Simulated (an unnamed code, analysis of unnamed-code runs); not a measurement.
# Charge state 0 of H_i (bond centre, by As) in AlAs (F-43m), part 2 of 2

One charge state (0) of a hydrogen interstitial in AlAs (F-43m), run in a cell of 54 host atoms with 1 H put in.

unnamed code; plane-wave PAW DFT, PBE; relaxation and single points of a defect supercell.

So far: Starting point; Geometry, PBE.

### Step 3. Single point on the relaxed structure

Level of this step: plane-wave PAW DFT, PBE; single point of a neutral defect supercell on the structure relaxed with PBE; PAW set soft_1 (unnamed code).

The relaxed structure is kept and the sampling changed to a 2×2×2 shifted mesh. This run also reports how far each state near the gap is spread, and the spin density at the nuclei.

The sampling is now a 2×2×2 shifted mesh.

Contents of q0_M1.point/input.yaml:

```yaml
crystal:
  checkpoint: "../q0_M1.relax_smeared.run"
  host: checkpoint
basis:
  ecutwfc: 420
  xc_grid: 2
hamiltonian:
  xc: pbe
  pseudopotentials: { kind: paw, paw: { folder: soft_1 } }
kpoints:
  mp_grid: { grid: [2, 2, 2], shift: [0.5, 0.5, 0.5] }
magnetization:
  spin_polarized: true
  initial_magnetization: 1
  spin_locking: { lock_magnetization: hard }
scf:
  occupations: { method: fermi_dirac, width: 0.01 }
  max_iter: 60
output:
  forces: true
  eigenvalues: true
  charged_corrections:
    epsilon: 9.51
    static_epsilon: 11.54
    defect_position: [0.375, 0.375, 0.541667]
  eigenstates: { localisation: true }
  populations: true
  efg: {}
  band_densities: [{ bands: [v1, v1] }, { bands: [c1, c1] }]
  write_density: true
  write_potential: true
  volumetric_format: npy
checkpoint:
  read: "../q0_M1.relax_smeared.run"
  write: "../q0_M1.point.run"
  compress: false
  write_wavefunctions: false
  write_every: 100000
```

The run is started by

```bash
> dft run input.yaml --threads 4 --pin off --max-ram 7536MiB --backend cpu --events-out ev --progress --plain --runs-dir out
```

Numbers of over 12 decimals in the logs are rounded to 6 here.

What it wrote:

```text
[...]
Warning: at least one further symmetry operation maps every atom of the structure, as the run holds it, onto an atom to within 2.69e-5 (fractional), and is not used: no operation is sought that the atoms, as the run holds them, miss by more than 2.00e-5, [...]
crystal.checkpoint: the structure is that of <dir>, a `relax` run, at its step 8: its result, under pbe at a charge of 0 e; 55 atoms read, 0 with a starting moment; crystal.structure_sha256 for this input is
[...]
Crystal: 55 atoms, lattice volume = 1268.332 Å³
Basis set: ecut = 420 eV, 24933 PW (Γ), exchange–correlation on 180×180×180 points (8 copies of the dense FFT grid, shifted against one another)
Bands: 299, of which v1, the nominal top of the filled ones, is band 244 counted from 1 (243 counted from 0)
Symmetry: 1 space group operations
[...]
k-points: 4 of 8 (time reversal used)
[...]
Starting moments: Σ|m| = 1 μB on 55 of 55 sites; this step starts from the density that it was given
[...]
iter 1 solved again at ethr=1.15e-4 eV; its pass at ethr=3.10e-3 eV (dr2=5.60e-1 eV) is discarded
[...]
SCF iter   9: F=-145668.634496 eV  HF=-145668.634496 eV  |F-HF|=2.73e-8  |Δ(HF+E_count)|=   2.86e-7  Δρ=5.02e-7 (↑5.02e-7 ↓4.65e-7)  dr2=2.01e-8  dr2_m=9.41e-11  M=1.000 μB ∫|m|=1.057 μB  ethr=2.05e-11  ⟨swp⟩=10.5  Hψ=14935  notcnv=0
SCF 1 converged in 9 iterations: F = -145668.634496 eV  dr2 = 2.01e-8
[...]
SCF converged after 9 iterations
Stability checked in part: among states of this total moment the steps that led to this state did not find it unstable. No probe was made; neither looks for a lower state of another moment (fixed_total_moment; see scf.lower_state_search)
Magnetization: 1.0000 μB (244.0000 up, 243.0000 down)
Absolute magnetization: 1.0574 μB (∫|ρ↑−ρ↓|, with the PAW one-centre terms)
[...]
Per-site moments (μB) at R_I (Å): [(0.00072329, 1.022568), (0.000268692, 1.021319), (0.00282027, 1.022848), [... 52 left out ...]
Free energy (F): -145668.634496 eV
[...]
Internal energy: -145668.634374 eV  (E = F + TS)
E sigma→0 (E₀):  -145668.634435 eV
Entropy (-TS):   -0.000122 eV (-0.002 meV/atom)
Fermi energy:    7.332453 (↑ 7.411634, ↓ 6.478467) eV
[...]
--- Forces (eV/Å), atoms counted from 1 ---
  atom   1  Al    -0.00858622    -0.00887158    -0.00545818
  atom   2  As     0.00462381     0.00472166    -0.01640012
  [... 9 atoms left out ...]
  atom  12  As     0.00436070    -0.09268334     0.03738019
  [... 3 atoms left out ...]
  atom  16  As    -0.01745485    -0.01424029     0.03189937
  [... 7 atoms left out ...]
  atom  24  As    -0.09263038     0.00376300     0.03759747
  [... 2 atoms left out ...]
  atom  27  Al     0.01622809     0.01646332    -0.13701638
  atom  28  As     0.16884867     0.16818618    -0.12068583
  atom  29  Al    -0.02316160    -0.02351864     0.00305859
  atom  30  As    -0.00555288    -0.00565462     0.10356838
  [... 2 atoms left out ...]
  atom  33  Al     0.12794677     0.01041676    -0.03327890
  [... 11 atoms left out ...]
  atom  45  Al     0.00969063     0.12848596    -0.03334569
  [... 9 atoms left out ...]
  atom  55  H     -0.00816418    -0.00827132    -0.01728194
  max |Σ_I F_I| component: 1.22e-5 eV/Å
--- PAW observables at the nuclei: V_zz in 10²¹ V/m², potentials from the cell's mean, atoms counted from 1 ---
  [... 22 lines on atoms farther from the defect left out ...]
  atom  12  As V_zz =    -2.549998   η = 0.4212   by run symmetry: allowed
            electrostatic potential = -4512.945130 V   contact ρ = 241348.615581 e/Å³   contact ρ_s (e/Å³): all electrons +0.279161, valence +0.279910
  [... 6 lines on atoms farther from the defect left out ...]
  atom  16  As V_zz =    +0.395042   η = 0.7148   by run symmetry: allowed
[...]
atom  24  As V_zz =    -2.551534   η = 0.4217   by run symmetry: allowed
[...]
atom  27  Al V_zz =    -0.742162   η = 0.2862   by run symmetry: allowed
[...]
atom  28  As V_zz =   +18.153996   η = 0.0284   by run symmetry: allowed
[...]
atom  29  Al V_zz =    +0.355906   η = 0.2334   by run symmetry: allowed
[...]
atom  30  As V_zz =    -2.428328   η = 0.5896   by run symmetry: allowed
[...]
atom  33  Al V_zz =    -0.755428   η = 0.1804   by run symmetry: allowed
[...]
atom  45  Al V_zz =    -0.755156   η = 0.1800   by run symmetry: allowed
[...]
atom  55  H  V_zz =    +1.221697   η = 0.0006   by run symmetry: allowed
[...]
--- Band table (eV; the first three rows and the last of 8) ---
[...]
[... further k-points left out ...]
--- Löwdin populations: 55 sites ---
  site symbol       q [e]    m [muB]
     0     Al      2.6242     0.0037
     1     As     15.3246     0.0013
  [... 9 atoms left out ...]
    11     As     15.3259     0.0116
  [... 3 atoms left out ...]
    15     As     15.3240     0.0041
  [... 7 atoms left out ...]
    23     As     15.3259     0.0116
  [... 2 atoms left out ...]
    26     Al      2.6227     0.0096
    27     As     15.1731     0.3829
    28     Al      2.6259     0.2071
    29     As     15.3269     0.0143
  [... 2 atoms left out ...]
    32     Al      2.6250     0.0130
  [... 11 atoms left out ...]
    44     Al      2.6250     0.0130
  [... 9 atoms left out ...]
    54      H      1.1135     0.0370
  spilling = 0.002919 (of n_electrons = 487.000000)
--- Band densities, each state counted as filled ---
  window                                       electrons  max residual (eV)  cut levels
  bands: [v1, v1]                    1.000000 + 1.000000             4.2e-4           0
  bands: [c1, c1]                    1.000000 + 1.000000             3.8e-4           0
```

Elapsed: 5.8 min, on 4 threads of Arm Neoverse V2, shared host; peak memory 6.8 GiB; 23 min of CPU time.

Under PBE at a 2×2×2 shifted mesh the largest force component on this structure is 0.17 eV/Å, so it isn't at rest in these settings.

From eigenstates.tsv, first k-point; energies on the run's zero. The participation number counts the atoms that a state is spread over, of 55; bands count from 0.

```csv
spin,band,energy (eV),occupation,participation,largest share on,share
down,237,5.081,1.00,43.3,As4,0.04
down,238,5.126,1.00,40.1,As32,0.04
down,239,5.253,1.00,44.9,As54,0.04
down,240,5.271,1.00,44.8,As32,0.04
down,241,5.630,1.00,42.4,As52,0.03
down,242,5.646,1.00,43.2,As8,0.03
down,243,7.309,0.00,9.8,As28,0.25
down,244,7.740,0.00,49.9,Al17,0.03
down,245,7.774,0.00,49.7,Al3,0.03
down,246,7.791,0.00,48.5,Al5,0.03
down,247,7.859,0.00,49.3,Al49,0.03
up,238,5.114,1.00,40.4,As32,0.04
up,239,5.242,1.00,44.8,As54,0.04
up,240,5.261,1.00,45.1,As32,0.03
up,241,5.623,1.00,42.1,As52,0.03
up,242,5.637,1.00,43.1,As8,0.03
up,243,6.886,1.00,7.5,As28,0.29
up,244,7.706,0.00,47.3,Al17,0.04
up,245,7.744,0.00,49.6,Al3,0.03
up,246,7.773,0.00,48.7,Al17,0.03
up,247,7.837,0.00,48.9,Al49,0.03
up,248,7.981,0.00,48.9,Al1,0.04
```

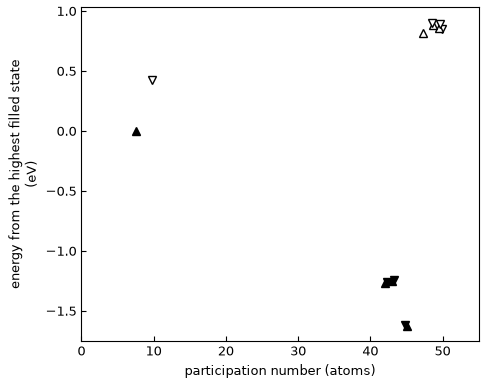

States next to the filling edge at the first k-point: energy against spread. Filled marks are occupied, open marks empty; triangles up and down are the spins.

Löwdin populations of the atoms near the centre, and their excess over far atoms of the same element, which can also hold differences between inequivalent host sites (the log counts sites from 0):

```csv
atom,distance from the centre (Å),electrons,excess
H55,0.13,1.114,-
Al29,1.56,2.626,0.001
As28,1.88,15.173,-0.151
As12,3.18,15.326,0.002
As30,3.18,15.327,0.003
As24,3.18,15.326,0.002
Al33,3.24,2.625,0.001
Al27,3.24,2.623,-0.002
```

The largest moments in the atoms' spheres: As28 0.06, H55 0.05, Al29 0.02, Al7 0.01, Al19 0.01, Al25 0.01 μB.

Contact couplings A = (2/3) μ0 ge μB gN μN ρs / (2S h), for each element's most abundant magnetic isotope:

```csv
atom,isotope,distance from the centre (Å),contact spin density (e/Å³),A (MHz)
Al29,27Al,1.56,1.56,270.3
As28,75As,1.88,0.987,112.4
As32,75As,5.17,0.573,65.2
As44,75As,5.17,0.573,65.2
H55,1H,0.13,0.0964,63.9
As26,75As,5.17,0.432,49.2
Al7,27Al,5.12,0.232,40.0
Al19,27Al,5.12,0.232,40.0
Al25,27Al,5.12,0.187,32.4
As12,75As,3.18,0.279,31.8
```

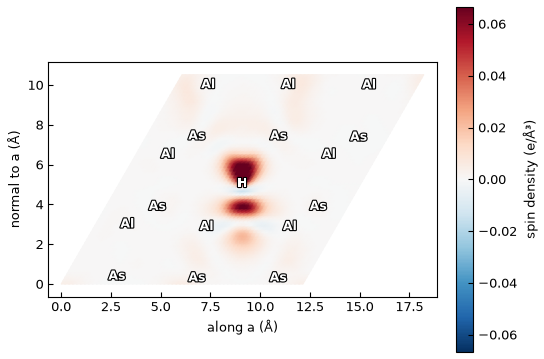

Spin density in the ac plane at fractional y = 0.375, through the centre, with atoms of Al and As and H within 0.45 Å of it.

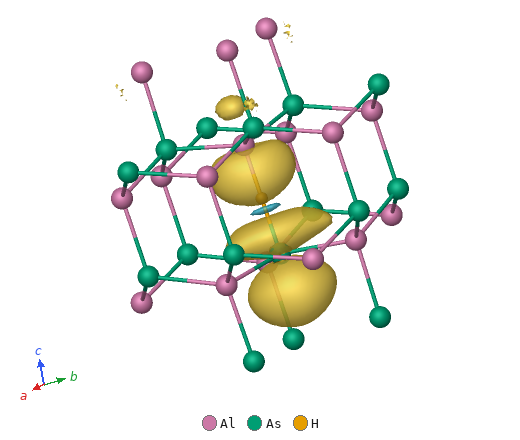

Surfaces of spin density = ±0.0067 e/Å³, which hold about 50 % of the integral of its size. The two colours are the two signs. Atoms within 5.5 Å of the centre are drawn.

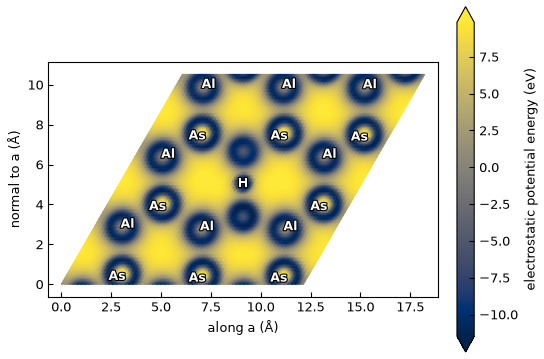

Electrostatic potential energy in the ac plane at fractional y = 0.375, through the centre, with atoms of Al and As and H within 0.45 Å of it. With pseudopotentials it is smooth inside the atoms' cores, unlike the true potential.

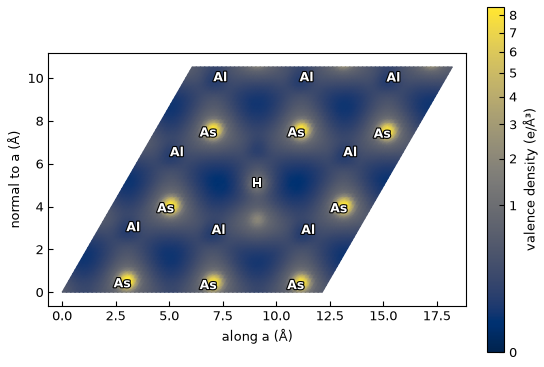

Valence density in the ac plane at fractional y = 0.375, through the centre, with atoms of Al and As and H within 0.45 Å of it. It is the smooth field of the valence electrons, not physical close to the nuclei. The colour scale is stretched toward low values.

From the caveats of place-levels on the PBE run of this state at a 2×2×2 shifted mesh, each cut to its opening words:

- charge 0 (1 μB): its moments are held at its close (magnetization.spin_locking), by a field of 0.023 eV a Bohr magneton, and its energy and levels are of the state that this [...]

### Step 4. Results

```json
{
 "charge": "0",
 "total moment": "1.00 μB, locked in the input",
 "energy gained in the first finished relaxation of this state as set up": "4.34 eV, from the start as set up",
 "largest displacement from the places given at the start": "0.64 Å",
 "neighbours of H55": "Al 1.69, As 1.75, Al 3.16, Al 3.16, Al 3.16, As 3.27, As 3.27, As 3.27 Å",
 "states at the filling edge": "highest filled above lowest empty"
}
```

**Reading.** At charge 0 the cell relaxes by 4.34 eV from its start (a figure that depends in part on that start) in its first finished relaxation; after the last one (PBE) atoms stand up to 0.64 Å from the places given at the start. place-levels (PBE) holds charge 0 at 1 μB, and puts (+1/0) at 1.41 eV above the valence top, with a gap of 1.50 eV. The energy fell by 4.342 eV from the randomly displaced start; against the sites as typed, As28 ends farthest off, by 0.64 Å, once the mean shift is taken out. Under PBE at a 2×2×2 shifted mesh, the highest filled level lies above the lowest empty one, over k-points or spin channels, under a smearing of 0.01 eV. Limits: PBE makes the gap too small and tends to spread out bound carriers; force components of up to 0.17 eV/Å remain in a run at the final settings.

[Logs are printed without paths, hosts, clocks, repeated set-up lines and the standing remarks that a program may print on its own settings, such as how far it seeks lower states.]

[Hosts, paths, dates, database ids (printed as entryN), source tags and the programs' standing remarks are cut or masked in the printed files.]

[A defect's name tells the site on which it was built; relaxed atoms can leave that site.]

[For some hosts the program warned that the k-mesh of the response run may be too coarse for force constants and the static dielectric constant; such warnings are not shown here.]
